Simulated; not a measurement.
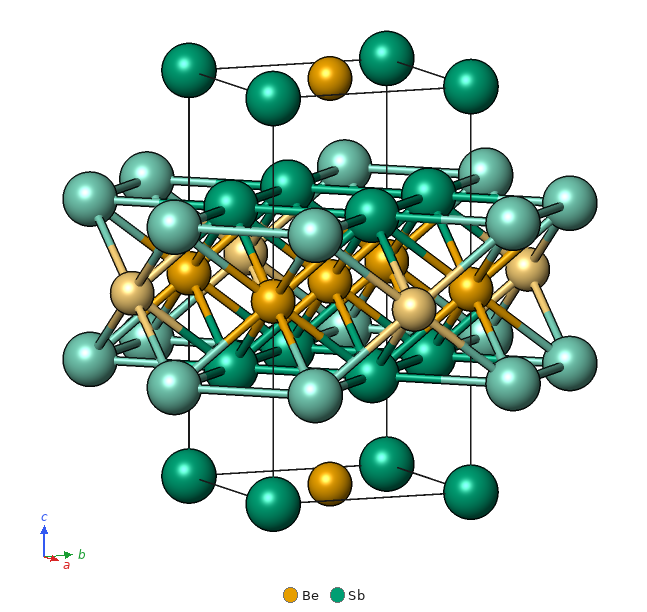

The crystal in a ball-and-stick representation, seen slightly off an axis. The conventional unit cell is outlined; an atom on or near a face, edge or corner is repeated at each equivalent position. Outside the box, the atoms bonded to those within are drawn, in fainter colours. Cell: a = 4.49 Å, b = 4.49 Å, c = 8.56 Å, α = 90.00°, β = 90.00°, γ = 90.00°.

The initial geometry was a structure type filled with these elements by a generator (whether the compound takes this form wasn't checked). Earlier steps of the study, as a rule a relaxation of our own, may have changed the cell and positions, so they can lie some per cent off the listed ones. It went into a calculation with the program.

### Characterise what is shown.

The material is Be3Sb5. It is primitive tetragonal, space group P4/mmm (No. 123). It has 8 atoms to the cell (3 Be, 5 Sb). The bond counts per atom are Be 0 to 8 (mean 5.3) and Sb 0 to 8 (mean 6.4).

Results below were computed with DFT PBE, scalar-relativistic, plane waves, PAW; the settings were a basis cut at 420 eV, an 8×8×6 k-point grid, Gaussian smearing of 0.1 eV, no spin polarisation.

### What does the calculation say: metal or gapped?

A metal: bands cross the Fermi level.

### List the Bader charges.

Be +0.34 to +0.75 e; Sb -0.38 to -0.30 e.

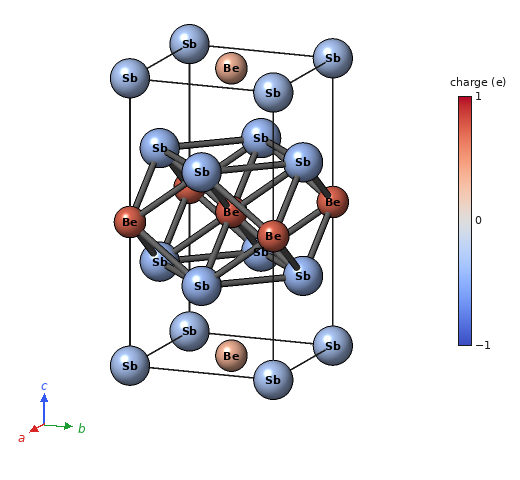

The atoms coloured by those charges. The run's cell of 8 atoms is drawn.

### Are forces and stress small enough to call this relaxed?

Yes. All forces vanish to within 0.01 eV/Å. The pressure is 0.0 GPa, close to zero.

Timing: the PBE single point behind this (8 atoms in its input) took 84 s on one thread of Intel Xeon Platinum 8488C (Sapphire Rapids), with a peak memory of 1.1 GiB. Launch command: `dft run input.yaml --threads 1 --pin off --max-ram 2560MiB --backend cpu --events-out ev --progress --plain --runs-dir out`. The host was shared, and the program was a development build.
